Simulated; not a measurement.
Field-gradient calculation of LiBeH4NF4 (part 1 of 2)

LiBeH4NF4 (Pca2₁, 44 atoms in the cell), computed with DFT, PBE, plane-wave PAW, default files, scalar-relativistic, no spin polarisation.

The structure derives from an entry of the Crystallography Open Database.

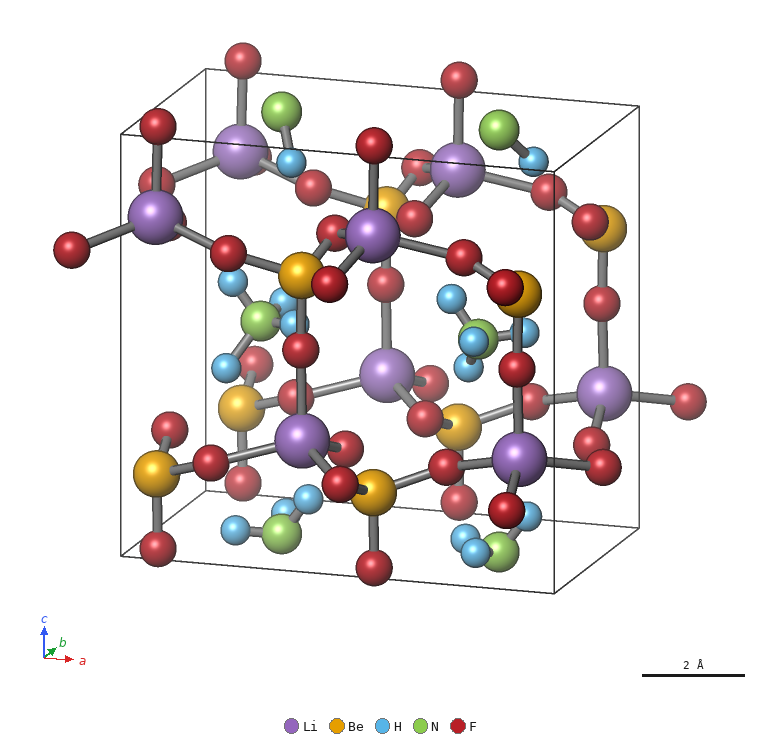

**Figure 1.** The structure as given in the input (ball-and-stick view of the cell of the calculation, seen slightly off an axis; bonded neighbours outside the cell are drawn too).

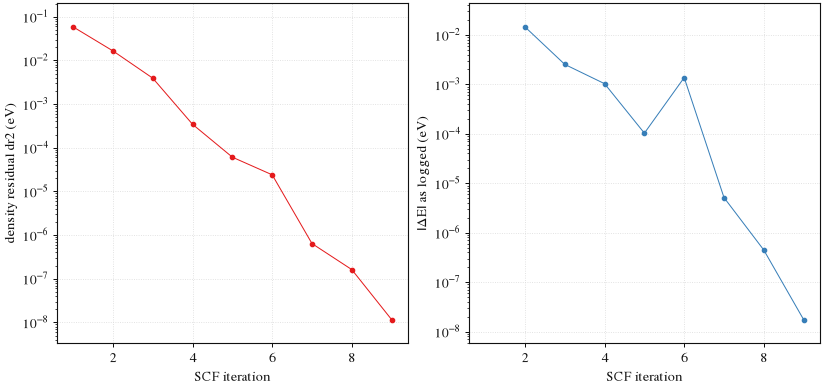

**Figure 2.** Convergence of the self-consistent field: density residual dr2 and size of the energy change against the SCF iteration. The residual falls at every step.

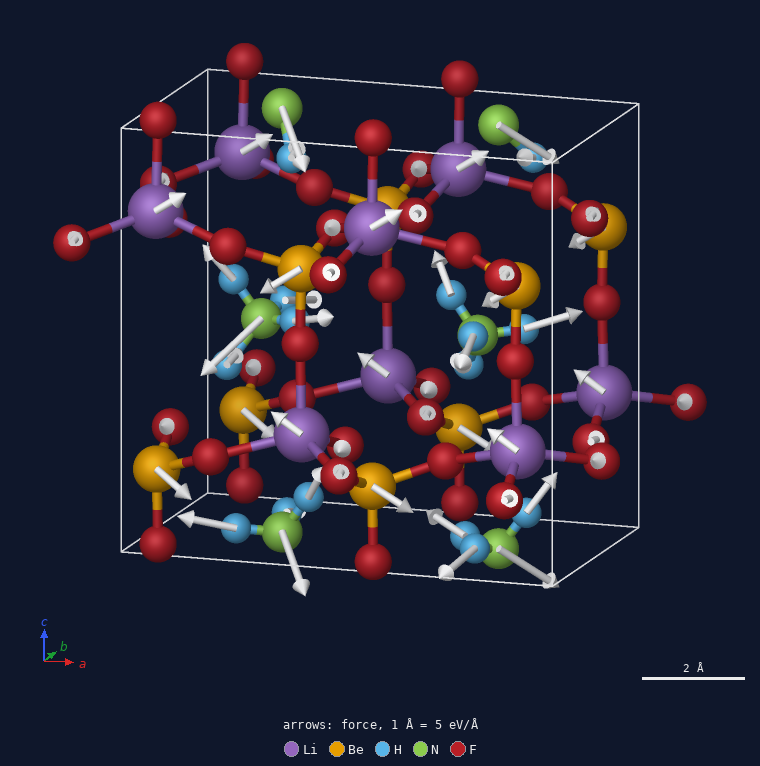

**Figure 3.** Forces on the atoms as white arrows (ball-and-stick view of the cell of the calculation, seen slightly off an axis; bonded neighbours outside the cell are drawn too); the smallest are left out. The largest act on all 4 N atoms (8.76 eV/Å); H13, H14, H15, H16 (7.73 eV/Å); H9, H10, H11, H12 (6.20 eV/Å); H21, H22, H23, H24 (5.12 eV/Å), among others. Atoms are counted from 1 in the order of the input and aren't labelled in the picture. The geometry is not a stationary point of this energy.

The input and output of the run follow.

## Input
```yaml
crystal:
  lattice:
    - [9.022, 0.0, 0.0]
    - [0.0, 5.288, 0.0]
    - [0.0, 0.0, 8.623]
  atoms:
    - { symbol: Li, position: [0.4192, 0.9971, 0.3115] }
    - { symbol: Li, position: [0.5808, 0.0029, 0.8115] }
    - { symbol: Li, position: [0.0808, 0.9971, 0.8115] }
    - { symbol: Li, position: [0.9192, 0.0029, 0.3115] }
    - { symbol: Be, position: [0.0825, 0.0, 0.2024] }
    - { symbol: Be, position: [0.9175, 0.0, 0.7024] }
    - { symbol: Be, position: [0.4175, 0.0, 0.7024] }
    - { symbol: Be, position: [0.5825, 0.0, 0.2024] }
    - { symbol: H, position: [0.318, 0.422, 0.512] }
    - { symbol: H, position: [0.682, 0.578, 0.012] }
    - { symbol: H, position: [0.182, 0.422, 0.012] }
    - { symbol: H, position: [0.818, 0.578, 0.512] }
    - { symbol: H, position: [0.248, 0.66, 0.522] }
    - { symbol: H, position: [0.752, 0.34, 0.022] }
    - { symbol: H, position: [0.252, 0.66, 0.022] }
    - { symbol: H, position: [0.748, 0.34, 0.522] }
    - { symbol: H, position: [0.175, 0.35, 0.407] }
    - { symbol: H, position: [0.825, 0.65, 0.907] }
    - { symbol: H, position: [0.325, 0.35, 0.907] }
    - { symbol: H, position: [0.675, 0.65, 0.407] }
    - { symbol: H, position: [0.163, 0.488, 0.589] }
    - { symbol: H, position: [0.837, 0.512, 0.089] }
    - { symbol: H, position: [0.337, 0.488, 0.089] }
    - { symbol: H, position: [0.663, 0.512, 0.589] }
    - { symbol: "N", position: [0.2259, 0.4952, 0.5004] }
    - { symbol: "N", position: [0.7741, 0.5048, 0.0004] }
    - { symbol: "N", position: [0.2741, 0.4952, 0.0004] }
    - { symbol: "N", position: [0.7259, 0.5048, 0.5004] }
    - { symbol: F, position: [0.4543, 0.326, 0.2436] }
    - { symbol: F, position: [0.5457, 0.674, 0.7436] }
    - { symbol: F, position: [0.0457, 0.326, 0.7436] }
    - { symbol: F, position: [0.9543, 0.674, 0.2436] }
    - { symbol: F, position: [0.0596, 0.2722, 0.2624] }
    - { symbol: F, position: [0.9404, 0.7278, 0.7624] }
    - { symbol: F, position: [0.4404, 0.2722, 0.7624] }
    - { symbol: F, position: [0.5596, 0.7278, 0.2624] }
    - { symbol: F, position: [0.23, 0.8893, 0.2585] }
    - { symbol: F, position: [0.77, 0.1107, 0.7585] }
    - { symbol: F, position: [0.27, 0.8893, 0.7585] }
    - { symbol: F, position: [0.73, 0.1107, 0.2585] }
    - { symbol: F, position: [0.0853, 0.0032, 0.0252] }
    - { symbol: F, position: [0.9147, 0.9968, 0.5252] }
    - { symbol: F, position: [0.4147, 0.0032, 0.5252] }
    - { symbol: F, position: [0.5853, 0.9968, 0.0252] }
kpoints:
  mp_grid: { grid: [3, 5, 3] }
scf:
  occupations: { method: fermi_dirac, width: 0.02 }
hamiltonian:
  xc: pbe
  pseudopotentials: { kind: paw }
output:
  forces: true
  stress: true
  populations: true
  efg:
    quadrupole_moments_barn: { Li: -0.0401, Be: 0.05288, H: 0.00285783, "N": 0.02044 }
    contact_densities: true
```

Launched with:
```bash
dft run input.yaml --threads 1 --pin off --max-ram 3072MiB --backend cpu --events-out ev --progress --plain --runs-dir out
```

## The program's output
```
Engine: dft, aarch64-unknown-linux-gnu
Pseudopotentials: kind: paw
Pseudopotential: Li, paw, valence charge 3, recommended cutoff 420 eV (normal), Li.paw
Pseudopotential: Be, paw, valence charge 2, recommended cutoff 420 eV (normal), Be.paw
Pseudopotential: H, paw, valence charge 1, recommended cutoff 420 eV (normal), H.paw
Pseudopotential: N, paw, valence charge 5, recommended cutoff 420 eV (normal), N.paw
Pseudopotential: F, paw, valence charge 7, recommended cutoff 420 eV (normal), F.paw
Functional definition: PBE
  parameter kappa = 0.804
  parameter beta = 0.06672455060314922
  exchange = pbe_x(kappa = kappa, mu = beta*pi^2/3)
  correlation = pbe_c(beta = beta)
Crystal: 44 atoms, lattice volume = 411.389 Å³
Basis set: ecut = 420 eV, 8071 PW (Γ), exchange–correlation on 128×72×120 points (8 copies of the dense FFT grid, shifted against one another)
Bands: 128, of which v1, the nominal top of the filled ones, is band 84 counted from 1 (83 counted from 0)
Symmetry: 4 space group operations
Space group: Pca21 (ITA 29), of the structure as read, at distance tolerance 7.4e-5 Å
k-points: 12 of 45 (time reversal used)
Non-local potential: Li, projectors of the file, l = 0: 3, l = 1: 2, l = 2: 1
Non-local potential: Be, projectors of the file, l = 0: 2, l = 1: 2, l = 2: 1
Non-local potential: H, projectors of the file, l = 0: 2, l = 1: 1
Non-local potential: N, projectors of the file, l = 0: 2, l = 1: 2, l = 2: 1
Non-local potential: F, projectors of the file, l = 0: 2, l = 1: 2, l = 2: 1
PAW form: soft (Blöchl's): semilocal exchange-correlation on the pseudo side does not see the compensation charge
PAW one-centre angular grid: Li, 110 points (default); XC on 64 Gauss nodes
PAW one-centre angular grid: Be, 110 points (default); XC on 64 Gauss nodes
PAW one-centre angular grid: H, 110 points (default); XC on 64 Gauss nodes
PAW one-centre angular grid: N, 110 points (default); XC on 64 Gauss nodes
PAW one-centre angular grid: F, 110 points (default); XC on 64 Gauss nodes
Initial density: superposition of atomic densities (neutral atoms: chi_scale 0, normalization atom), corrected by the library's trained network
Initial wavefunctions: pseudopotential atomic-orbital guess
Functional: x = pbe(κ = 0.804, μ = 0.2195149727645171), c = pbe(β = 0.06672455060314922)
SCF iter   1: F=—  HF=-15934.712445 eV  |F-HF|=—  |Δ(HF+E_count)|=         —  Δρ=4.16e-3  dr2=5.86e-2  ethr=1.77e-3  ⟨swp⟩=6.1  Hψ=7076  notcnv=0  defer=177
preconditioner: auto → Resta (q_TF=auto, 2.350 Å⁻¹)  ε∞=2.6  [insulator: Δε(μ)=5.494 eV  Ē_g=18.363 eV  σ=0.020 eV  W_gap=1.00  n_scr=86 (ndim 8)  ℏωp=23.2 eV  f_vac=0.165  D(μ)=0.00/eV (n_scr^D=0)  ε∞_Penn≈2.6]
SCF iter   2: F=—  HF=-15934.697898 eV  |F-HF|=—  |Δ(HF+E_count)|=   1.45e-2  Δρ=2.81e-3  dr2=1.65e-2  ethr=3.49e-5  ⟨swp⟩=2.0  Hψ=2458  notcnv=0  defer=469
SCF iter   3: F=—  HF=-15934.695368 eV  |F-HF|=—  |Δ(HF+E_count)|=   2.53e-3  Δρ=1.24e-3  dr2=3.92e-3  ethr=9.82e-6  ⟨swp⟩=2.0  Hψ=1942  notcnv=0  defer=469
SCF iter   4: F=—  HF=-15934.694340 eV  |F-HF|=—  |Δ(HF+E_count)|=   1.03e-3  Δρ=2.66e-4  dr2=3.44e-4  ethr=2.33e-6  ⟨swp⟩=2.0  Hψ=1939  notcnv=0  defer=469
SCF iter   5: F=—  HF=-15934.694443 eV  |F-HF|=—  |Δ(HF+E_count)|=   1.03e-4  Δρ=1.34e-4  dr2=6.08e-5  ethr=2.05e-7  ⟨swp⟩=2.0  Hψ=1713  notcnv=0  defer=469
SCF iter   6: F=—  HF=-15934.695810 eV  |F-HF|=—  |Δ(HF+E_count)|=   1.37e-3  Δρ=9.90e-5  dr2=2.40e-5  ethr=3.62e-8  ⟨swp⟩=2.0  Hψ=2075  notcnv=0  defer=469
SCF iter   7: F=—  HF=-15934.695805 eV  |F-HF|=—  |Δ(HF+E_count)|=   5.13e-6  Δρ=1.54e-5  dr2=6.39e-7  ethr=1.43e-8  ⟨swp⟩=2.0  Hψ=1930  notcnv=0  defer=469
SCF iter   8: F=—  HF=-15934.695805 eV  |F-HF|=—  |Δ(HF+E_count)|=   4.46e-7  Δρ=8.26e-6  dr2=1.62e-7  ethr=5.95e-11  ⟨swp⟩=13.7  Hψ=9379  notcnv=0
SCF iter   9: F=-15934.695805 eV  HF=-15934.695805 eV  |F-HF|=1.12e-9  |Δ(HF+E_count)|=   1.75e-8  Δρ=2.14e-6  dr2=1.16e-8  ethr=5.95e-11  ⟨swp⟩=4.0  Hψ=4128  notcnv=0
SCF 1 converged in 9 iterations: F = -15934.695805 eV  dr2 = 1.16e-8
  greatest PAW one-centre occupation: 1.000 electrons in one spin orbital (limit 2), on the Li atom at site 3 (counted from 0), in its partial waves of l = 0
SCF converged after 9 iterations
Free energy (F): -15934.695805 eV
Harris-Foulkes:  -15934.695805 eV  (|F-HF|=1.12e-9)
Internal energy: -15934.695805 eV  (E = F + TS)
E sigma→0 (E₀):  -15934.695805 eV
Fermi energy:    1.998673 eV
--- Per-component energies (eV) ---
  E_band       = -1624.963455
  E_kinetic    = 4254.579097
  E_local      = -13603.223217  (includes V_loc(G=0)·N_el)
  E_nonlocal   = 1279.214520
  E_hartree    = 4961.689513
  E_xc         = -1784.757118
  E_vxc        = -2267.297064  (∫ρ·V_xc dr)
  E_paw        = -4058.110424  (= ΣΔE_a)
  E_vpaw       = -1211.626948  (= ΣTr[D̂ρ^β])
  E_aug_tail   = 0.011879  (compensation charges beyond the density's cutoff)
  E_ewald      = -6984.100055
  E_smearing   = -0.000000  (= −TS)
  E_closure    = 0.000000  (closes the sum)
  Σ components = -15934.695805   (vs F -15934.695805, Δ=0.00e0)
--- Forces (eV/Å), atoms counted from 1 ---
  atom   1  Li    -3.24545567    -0.00632833     2.09990037
  atom   2  Li     3.24545567     0.00632833     2.09990037
  atom   3  Li     3.24545567    -0.00632833     2.09990037
  atom   4  Li    -3.24545567     0.00632833     2.09990037
  atom   5  Be     4.01524809    -0.96106623    -2.63411990
  atom   6  Be    -4.01524809     0.96106623    -2.63411990
  atom   7  Be    -4.01524809    -0.96106623    -2.63411990
  atom   8  Be     4.01524809     0.96106623    -2.63411990
  atom   9  H      5.16666619    -3.06358326     1.53609424
  atom  10  H     -5.16666619     3.06358326     1.53609424
  atom  11  H     -5.16666619    -3.06358326     1.53609424
  atom  12  H      5.16666619     3.06358326     1.53609424
  atom  13  H      1.19473868     7.48826911    -1.50537237
  atom  14  H     -1.19473868    -7.48826911    -1.50537237
  atom  15  H     -1.19473868     7.48826911    -1.50537237
  atom  16  H      1.19473868    -7.48826911    -1.50537237
  atom  17  H      0.26911837     3.60536905     0.84216617
  atom  18  H     -0.26911837    -3.60536905     0.84216617
  atom  19  H     -0.26911837     3.60536905     0.84216617
  atom  20  H      0.26911837    -3.60536905     0.84216617
  atom  21  H     -2.50733707    -2.23222218     3.86903300
  atom  22  H      2.50733707     2.23222218     3.86903300
  atom  23  H      2.50733707    -2.23222218     3.86903300
  atom  24  H     -2.50733707     2.23222218     3.86903300
  atom  25  N     -4.40323276    -5.76954178    -4.90398432
  atom  26  N      4.40323276     5.76954178    -4.90398432
  atom  27  N      4.40323276    -5.76954178    -4.90398432
  atom  28  N     -4.40323276     5.76954178    -4.90398432
  atom  29  F      0.27876218    -2.84826858    -0.11427736
  atom  30  F     -0.27876218     2.84826858    -0.11427736
  atom  31  F     -0.27876218    -2.84826858    -0.11427736
  atom  32  F      0.27876218     2.84826858    -0.11427736
  atom  33  F     -0.17874898    -2.18334464     0.58084029
  atom  34  F      0.17874898     2.18334464     0.58084029
  atom  35  F      0.17874898    -2.18334464     0.58084029
  atom  36  F     -0.17874898     2.18334464     0.58084029
  atom  37  F     -0.14149924     0.07876842     0.13986590
  atom  38  F      0.14149924    -0.07876842     0.13986590
  atom  39  F      0.14149924     0.07876842     0.13986590
  atom  40  F     -0.14149924    -0.07876842     0.13986590
  atom  41  F     -0.49979198    -0.05219807     0.08989829
  atom  42  F      0.49979198     0.05219807     0.08989829
  atom  43  F      0.49979198    -0.05219807     0.08989829
  atom  44  F     -0.49979198     0.05219807     0.08989829
  max |Σ_I F_I| component: 1.77e-4 eV/Å
--- Stress (GPa, compression-positive) ---
       14.184285       0.000000       0.000000
        0.000000       2.774598       0.000000
        0.000000       0.000000       5.287862
  P = ⅓ Tr σ = 7.4156 GPa (74.156 kbar)
```

Time and hardware: the run behind this (44 atoms in its input) took 2 min of wall time on one thread of Arm Neoverse V2. The host was shared, so the time is rough. The program was a development build.
